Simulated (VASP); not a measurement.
**VASP on CdBr: levels and jobs varied**

Aim: see what CdBr gives as the level of theory, the job and the settings change. The steps: relaxation of the start cell, second relaxation, reference run, self-consistent run (PBEsol, atoms displaced), changed input, relaxing cell and atoms (r2SCAN, cell compressed, through ASE) and total and projected DOS (TB-mBJ). The cell is invented: other elements were put on sites of a known structure type. It may not be a known or stable phase. Left out of this account: 3 further runs (core levels: it ended without a result to show; density of states: its DOS was misread; orbitals: starting orbitals for a run that is left out).

Method: PBE; plane waves and PAW (Cd, Br), in the first sound run; inputs show where later runs differ, in VASP 6.6.1.

### Step 1. The structure

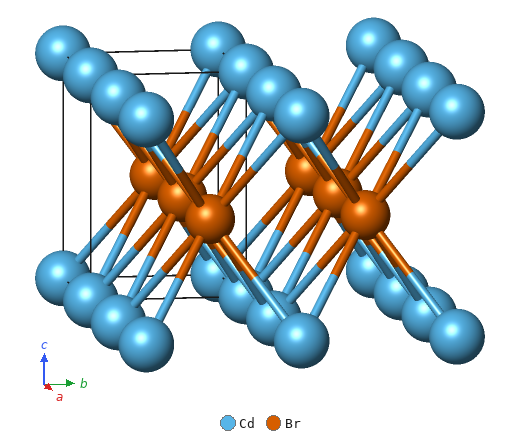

The starting structure, seen slightly off an axis (cadmium blue, bromine orange). 3×2×1 cells are drawn. Some periodic images of atoms are drawn too.

### Step 2. Relaxation of the start cell

The start need not lie at this functional's minimum. ISIF = 3 frees volume, shape and positions, and EDIFFG sets the threshold on forces and stress at which the search stops. PBE, the usual starting point, adds the gradient of the density.

Contents of INCAR:

```
SYSTEM = CdBr
PREC = Accurate
ENCUT = 400
EDIFF = 1E-06
NELM = 100
ISMEAR = -1
SIGMA = 0.05
LREAL = .FALSE.
ALGO = Normal
GGA = PE
LORBIT = 11
LWAVE = .FALSE.
LCHARG = .FALSE.
IBRION = 2
NSW = 60
ISIF = 3
EDIFFG = -0.01
```

Contents of POSCAR:

```
CdBr
1.0
    3.3632311200      0.0000000000      0.0000000000
    0.0000000000      3.3632311200      0.0000000000
    0.0000000000      0.0000000000      4.8437139000
Cd Br
1 1
Direct
    0.0000000000      0.0000000000      0.0000000000
    0.5000000000      0.5000000000      0.5000000000
```

Contents of KPOINTS:

```
Automatic mesh
0
Gamma
7 7 5
0 0 0
```

The projector-augmented-wave data sets are Cd and Br (PBE family, release 64).

Run with:

```console
mpirun -np 1 vasp_std
```

The log of the run:

```text
[banner, memory and clock lines left out]
running    1 mpi-ranks, on    1 nodes
 distrk:  each k-point on    1 cores,    1 groups
 distr:  one band on    1 cores,    1 groups

 POSCAR found type information on POSCAR CdBr
 POSCAR found :  2 types and       2 ions
 LDA part: xc-table for (Slater+PW92), standard interpolation
 POSCAR, INCAR and KPOINTS ok, starting setup
 FFT: planning ... GRIDC
 FFT: planning ... GRID_SOFT
 FFT: planning ... GRID
 WAVECAR not read
 entering main loop
       N       E                     dE             d eps       ncg     rms          rms(c)
DAV:   1     0.106881773021E+03    0.10688E+03   -0.81010E+03   796   0.104E+03
DAV:   2     0.199247923824E+01   -0.10489E+03   -0.10091E+03   930   0.284E+02
DAV:   3    -0.296138993647E+01   -0.49539E+01   -0.49268E+01   855   0.620E+01
DAV:   4    -0.298193071515E+01   -0.20541E-01   -0.20539E-01   885   0.404E+00
DAV:   5    -0.298202647591E+01   -0.95761E-04   -0.95760E-04   875   0.271E-01    0.487E+00
DAV:   6    -0.247768192879E+01    0.50434E+00   -0.72122E-01   898   0.860E+00    0.302E+00
DAV:   7    -0.243101557173E+01    0.46666E-01   -0.15296E-01   865   0.276E+00    0.137E+00
DAV:   8    -0.242628140881E+01    0.47342E-02   -0.17280E-02   845   0.148E+00    0.296E-01
DAV:   9    -0.242607035269E+01    0.21106E-03   -0.27398E-03   860   0.458E-01    0.995E-02
DAV:  10    -0.242602013165E+01    0.50221E-04   -0.25539E-04   830   0.153E-01    0.591E-02
DAV:  11    -0.242603072567E+01   -0.10594E-04   -0.34456E-05   865   0.557E-02    0.152E-02
DAV:  12    -0.242603013253E+01    0.59314E-06   -0.32418E-06   801   0.197E-02
   1 F= -.24260301E+01 E0= -.24180247E+01  d E =-.242603E+01
 curvature:   0.00 expect dE= 0.000E+00 dE for cont linesearch  0.000E+00
 trial: gam= 0.00000 g(F)=  0.000E+00 g(S)=  0.179E+00 ort = 0.000E+00 (trialstep = 0.100E+01)
 search vector abs. value=  0.179E+00
 bond charge predicted
       N       E                     dE             d eps       ncg     rms          rms(c)
DAV:   1    -0.295876291465E+01   -0.53273E+00   -0.25679E+01   785   0.461E+01    0.352E+00
DAV:   2    -0.270700543933E+01    0.25176E+00   -0.18072E-01   805   0.438E+00    0.202E+00
DAV:   3    -0.257645103451E+01    0.13055E+00   -0.14358E-01   815   0.353E+00    0.527E-01
DAV:   4    -0.257665437336E+01   -0.20334E-03   -0.76972E-03   790   0.100E+00    0.304E-01
DAV:   5    -0.257663779399E+01    0.16579E-04   -0.22136E-04   855   0.176E-01    0.113E-01
DAV:   6    -0.257666335190E+01   -0.25558E-04   -0.55732E-05   825   0.708E-02    0.128E-02
DAV:   7    -0.257666353182E+01   -0.17993E-06   -0.42468E-06   810   0.192E-02
   2 F= -.25766635E+01 E0= -.25672582E+01  d E =-.150633E+00
[...]
3 F= -.26767652E+01 E0= -.26676098E+01  d E =-.250735E+00
[...]
4 F= -.27729856E+01 E0= -.27639757E+01  d E =-.346955E+00
[...]
5 F= -.27863352E+01 E0= -.27776212E+01  d E =-.133497E-01
[...]
6 F= -.27868966E+01 E0= -.27781000E+01  d E =-.139110E-01
[...]
7 F= -.27868922E+01 E0= -.27781032E+01  d E =-.139066E-01
[...]
8 F= -.27870743E+01 E0= -.27781428E+01  d E =-.182124E-03
 trial-energy change:   -0.000182  1 .order   -0.000180   -0.000231   -0.000130
 step:   3.6403(harm=  3.6403)  dis= 0.00000  next Energy=    -2.787157 (dE=-0.264E-03)
 bond charge predicted
       N       E                     dE             d eps       ncg     rms          rms(c)
DAV:   1    -0.278858985899E+01   -0.15154E-02   -0.87866E-02   785   0.270E+00    0.218E-01
DAV:   2    -0.278761686111E+01    0.97300E-03   -0.91492E-04   810   0.419E-01    0.116E-01
DAV:   3    -0.278718497035E+01    0.43189E-03   -0.43369E-04   815   0.240E-01    0.423E-02
DAV:   4    -0.278716905475E+01    0.15916E-04   -0.55494E-05   790   0.813E-02    0.163E-02
DAV:   5    -0.278716885547E+01    0.19927E-06   -0.13624E-06   532   0.122E-02
   9 F= -.27871689E+01 E0= -.27780590E+01  d E =-.276683E-03
 curvature:  -1.84 expect dE=-0.742E-05 dE for cont linesearch -0.502E-06
 trial: gam=-0.00759 g(F)=  0.124E-63 g(S)=  0.402E-05 ort = 0.633E-05 (trialstep = 0.200E+01)
 search vector abs. value=  0.394E-05
 reached required accuracy - stopping structural energy minimisation
```

The job ended after 42 s (1 MPI rank of Intel Xeon Platinum 8488C (Sapphire Rapids), shared host; peak memory 0.15 GiB).

Lines that name or quote the potential files are left out of all logs, and their timing lines are given in words.

Parts of OUTCAR (step 2):

```text
ion  position               nearest neighbor table
   1  0.000  0.000  0.000-
   2  0.500  0.500  0.500-

  LATTYP: Found a simple tetragonal cell.
 ALAT       =     3.3632311200
 C/A-ratio  =     1.4401965631

 Subroutine GETGRP returns: Found 16 space group operations
 (whereof 16 operations were pure point group operations)

The static configuration has the point symmetry D_4h.

 Found     30 irreducible k-points:

   k-points           NKPTS =     30   k-points in BZ     NKDIM =     30   number of bands    NBANDS=     13

   dimension x,y,z NGX =    24 NGY =   24 NGZ =   32
   dimension x,y,z NGXF=    48 NGYF=   48 NGZF=   64

   ENCUT  =  400.0 eV  29.40 Ry    5.42 a.u.   5.48  5.48  7.90*2*pi/ulx,y,z

   NELECT =      19.0000    total number of electrons

 k-points in reciprocal lattice and weights: Automatic mesh
   0.00000000  0.00000000  0.00000000       0.004
   0.14285714  0.00000000  0.00000000       0.016
   0.28571429  0.00000000  0.00000000       0.016
   0.42857143  0.00000000  0.00000000       0.016
   0.14285714  0.14285714  0.00000000       0.016
   0.28571429  0.14285714  0.00000000       0.033
   0.42857143  0.14285714  0.00000000       0.033
   0.28571429  0.28571429  0.00000000       0.016
   0.42857143  0.28571429  0.00000000       0.033
[...]
0.42857143  0.28571429  0.40000000       0.065
   0.42857143  0.42857143  0.40000000       0.033

 average (electrostatic) potential at core
       1 -39.4010       2 -64.0280

 E-fermi :   2.2642

 k-point     1 :       0.0000    0.0000    0.0000
  band No.  band energies     occupation
    ...
      6      -5.9159      2.00000
      7      -0.6079      2.00000
      8      -0.6001      2.00000
      9      -0.6001      2.00000
     10      -0.5161      2.00000
     11       8.1291      0.00000
     12       8.2022      0.00000
     13      10.7415      0.00000

 k-point     2 :       0.1429    0.0000    0.0000
  band No.  band energies     occupation
    ...
      6      -5.9139      2.00000
      7      -1.8882      2.00000
      8      -0.4950      2.00000
      9      -0.4144      2.00000
     10       0.6406      2.00000
     11       7.9043      0.00000
     12       8.3155      0.00000
     13      10.2216      0.00000

 k-point     3 :       0.2857    0.0000    0.0000
  band No.  band energies     occupation
    ...
      6      -5.9096      2.00000
      7      -2.9538      2.00000
      8      -0.2469      2.00000
      9      -0.1745      2.00000
     10       1.8154      1.99975
     11       6.4237      0.00000
     12       8.6742      0.00000
     13       9.2237      0.00000

  Total       -0.0089428     -0.0089428     -0.0026123      0.0000000     -0.0000000      0.0000000
  in kB       -0.2681031     -0.2681031     -0.0783176      0.0000000     -0.0000000      0.0000000
  external PRESSURE =      -0.2048413 kB  Pullay stress =       0.0000000 kB

  energy-cutoff  :      400.00
  volume of cell :       53.44
      direct lattice vectors                 reciprocal lattice vectors
     3.778107088  0.000000000  0.000000000     0.264682810  0.000000000  0.000000000
     0.000000000  3.778107088  0.000000000     0.000000000  0.264682810 -0.000000000
     0.000000000  0.000000000  3.743967947     0.000000000  0.000000000  0.267096304

 POSITION                                       TOTAL-FORCE (eV/Angst)
 -----------------------------------------------------------------------------------
      0.00000      0.00000      0.00000         0.000000      0.000000      0.000000
      1.88905      1.88905      1.87198         0.000000     -0.000000      0.000000
 -----------------------------------------------------------------------------------
    total drift:                                0.000000      0.000000     -0.000000

  FREE ENERGIE OF THE ION-ELECTRON SYSTEM (eV)
  ---------------------------------------------------
  free  energy   TOTEN  =        -2.7871688555 eV

  energy  without entropy=       -2.7689491795  energy(sigma->0) =       -2.77805902

 reached required accuracy - stopping structural energy minimisation

 total charge
# of ion       s       p       d       tot
------------------------------------------
    1        0.551   0.094   9.540  10.185
    2        1.628   3.153   0.019   4.800
--------------------------------------------------
tot          2.179   3.246   9.559  14.984

[... 3 further parts left out ...]
```

This run has no spin polarisation. Its electron count is odd, so without a moment it is a metal by construction. The k-mesh is coarse for a metal. The run keeps the 16 symmetry operations of its start, so it cannot find a distortion of lower symmetry.

Step by step:

| step | energy less that of the first step (eV) | largest force (eV/Å) | pressure (GPa) | volume (Å³) |
| --- | --- | --- | --- | --- |
| 1 | 0.0000 | 0.0000 | -0.34 | 54.79 |
| 2 | -0.1506 | 0.0000 | -0.02 | 54.20 |
| 3 | -0.2507 | 0.0000 | 0.47 | 53.31 |
| 4 | -0.3470 | 0.0000 | 1.71 | 50.64 |
| 5 | -0.3603 | 0.0000 | -0.24 | 53.87 |
| 6 | -0.3609 | 0.0000 | 0.06 | 53.30 |
| 7 | -0.3609 | 0.0000 | 0.03 | 53.35 |
| 8 | -0.3610 | 0.0000 | 0.01 | 53.39 |
| 9 | -0.3611 | 0.0000 | -0.02 | 53.44 |

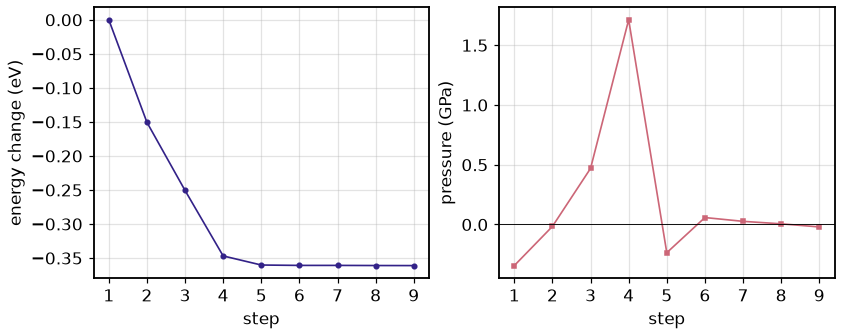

Energy and pressure along the relaxation.

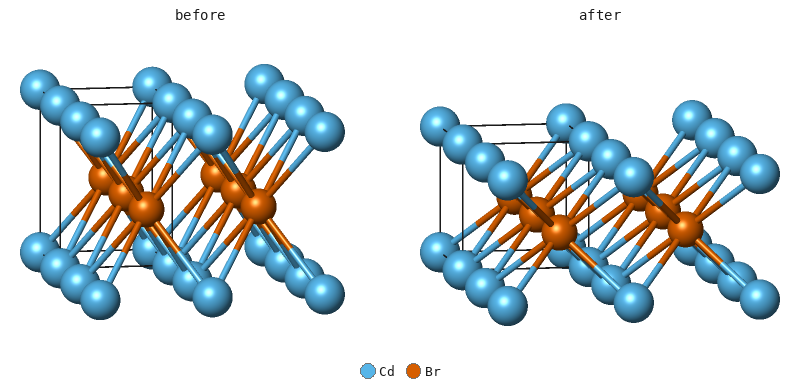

Before and after, at one scale.

| cell as run | before | after | change |
| --- | --- | --- | --- |
| a (Å) | 3.363 | 3.778 | +12.3 % |
| b (Å) | 3.363 | 3.778 | +12.3 % |
| c (Å) | 4.844 | 3.744 | -22.7 % |
| volume (Å³/atom) | 27.39 | 26.72 | -2.5 % |

Final coordinates:

```
Cd Br
1.0
     3.77811    0.00000    0.00000
     0.00000    3.77811    0.00000
     0.00000    0.00000    3.74397
Cd Br
1 1
Direct
  0.00000 0.00000 0.00000
  0.50000 0.50000 0.50000
```

This step gave:

```
electrons                       : 19
bands                           : 13
irreducible k-points            : 30
symmetry operations             : 16
free energy (TOTEN)             : -2.787 eV
energy at zero smearing         : -2.778 eV
Fermi energy                    : 2.264 eV
pressure                        : -0.02048 GPa
metallic                        : yes
SCF cycles over all ionic steps : 65
```

It ends with forces that vanish by symmetry and a pressure of -0.02 GPa.

(Part 1 of 3 ends here.)

[Lines on the potential files, build, host, timing and source positions are cut from VASP's logs without a mark.]

[Logs are printed without paths, hosts, clocks, repeated set-up lines and the standing remarks that a program may print on its own settings, such as how far it seeks lower states.]

[Hosts, paths, dates, database ids (printed as entryN), source tags and the programs' standing remarks are cut or masked in the printed files.]

[A measured line is paired with the nearest computed mode of its activity, which favours agreement.]

[In band tables of VASP the shares of atoms and orbitals are scaled to a sum of 1 inside the atoms' spheres.]
